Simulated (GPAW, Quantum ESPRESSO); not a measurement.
AlWO4 (Cmmm), O K edge of atom 3, with 1 Al at 1.89 Å and 2 W at 2.01 Å (distorted trigonal planar, site symmetry m2m). Method: Quantum ESPRESSO XSpectra, LDA, excited-electron core hole (neutral cell), 12-atom cell with 5.4 Å between holes, 7×7×7 k points, dipole transitions, Lorentzian half width 0.3 eV up to 4 eV, rising linearly to 2.5 eV at 25 eV, without spin-orbit coupling.

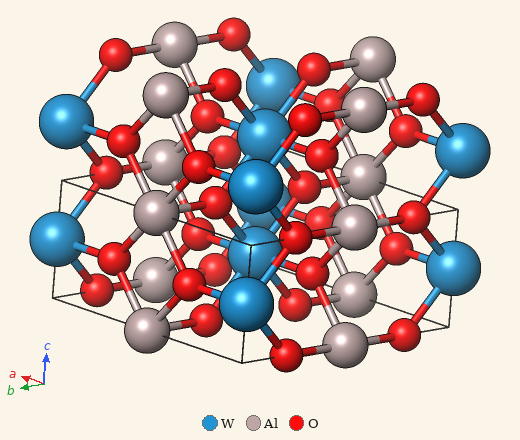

The structure (tungsten blue, aluminium light grey, oxygen red). 1×1×2 conventional cells are drawn. Some periodic images of atoms are drawn too.

```xyz
6
Lattice="3.1717 -3.3217 0.0000 3.1717 3.3217 0.0000 0.0000 0.0000 2.8222" Properties=species:S:1:pos:R:3 pbc="T T T"
W     0.0000    0.0000    1.4111
Al    3.1717    0.0000    0.0000
O     3.1717    1.8914    0.0000
O     3.1717   -1.8914    0.0000
O     4.4296    0.0000    1.4111
O     1.9138    0.0000    1.4111
```

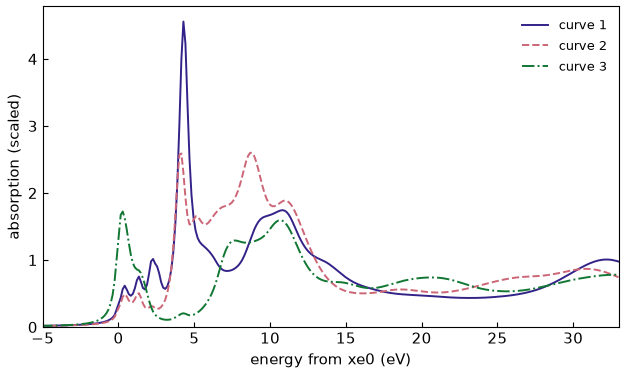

Energy from the energy zero of the input (xe0, at the border of filled and empty states); a common scale on which the isotropic spectrum has a mean of 1 over the first 20 eV.

**Question.** The curves are for the electric vector along different Cartesian axes of the cell as given, averaged over the symmetry-equivalent atoms. Which is which?

Curve 1: along z, main maxima 0.4 eV (0.62), 2.3 eV (1.02), 4.3 eV (4.56) and 10.8 eV (1.74). Curve 2: along y, main maxima 0.4 eV (0.49), 4.2 eV (2.59), 8.7 eV (2.60) and 11.0 eV (1.89). Curve 3: along x, main maxima 0.3 eV (1.72), 7.6 eV (1.29) and 10.7 eV (1.59). A K edge sees empty p states; the first features are O p mixed into the empty d states of the W neighbours, and the broad ones above probably into the cations' higher empty bands. Each direction probes the empty orbitals that point along it. The primitive cell holds an odd number of electrons, so a spin-paired run has to come out metallic; that is right for a metal, but some such compounds are magnetic or distorted insulators. The crystal has 2 inequivalent O sites and not all are shown here, while a measurement adds them all.

What the underlying runs cost (LDA, AlWO4, cutoff 50 Ry), on shared hosts:

| program | run | atoms | k-mesh | core hole | hardware | wall time |
| --- | --- | --- | --- | --- | --- | --- |
| Quantum ESPRESSO's pw.x | SCF | 6 | 6×6×9 | – | 4 MPI ranks of Arm Neoverse V1 | 25 s |
| Quantum ESPRESSO's pw.x | SCF | 12 | 6×6×6 | XCH | 4 MPI ranks of Arm Neoverse V1 | 1.7 min |
| Quantum ESPRESSO's xspectra.x | a stored spectrum broadened anew | 12 | 7×7×7 | XCH | 1 thread of Arm Neoverse V1 | 13 s |

Each time is that of one step. Some steps read the files of earlier runs, which need not all be listed here.

[Banner, clock and machine lines of the logs are left out without a mark of their own.]

[Logs are printed without paths, hosts, clocks, repeated set-up lines and the standing remarks that a program may print on its own settings, such as how far it seeks lower states.]

[Hosts, paths, dates, database ids (printed as entryN), source tags and the programs' standing remarks are cut or masked in the printed files.]

[Lists of maxima count a maximum above −3 eV only where it reaches 4 % of the highest in the window and stands out from its surroundings by 2 % of it (1.5 % where it reaches 55 %); shoulders and weaker maxima are passed over, and of the rest the first, up to two pre-edge ones and the few strongest are named.]

[This study's Quantum ESPRESSO runs used version 7.5.]
